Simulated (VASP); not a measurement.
# Structure of BaSi₂

BaSi₂, trigonal, space group P3̄m1 (No. 164), a = 4.045 Å and c = 5.211 Å. The picture shows the structure after relaxing cell and atoms with PBEsol in VASP.

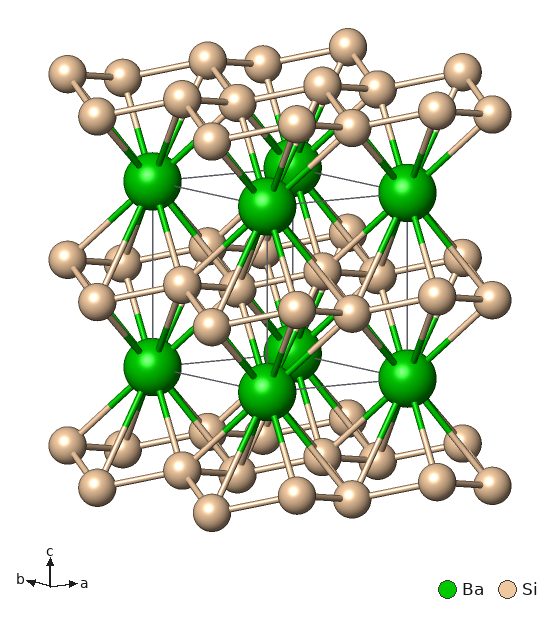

The frame is the conventional cell. Atoms beyond the cell are drawn where they complete the neighbours of those inside.

Each Ba has twelve Si neighbours, six at 3.28 Å and six at 3.72 Å. Each Si is bound to six Ba and three Si. Taken together, the bonds run through the whole crystal in three dimensions.

The conventional cell holds 1 formula unit in 73.8 Å³, which makes a density of 4.35 g/cm³.

The run (VASP, cell relaxation, PBEsol, BaSi2, 3 atoms, k-mesh 10×10×8, cutoff 250 eV) took 38 s on 2 MPI ranks of Intel Xeon 6975P-C (Granite Rapids), shared host.
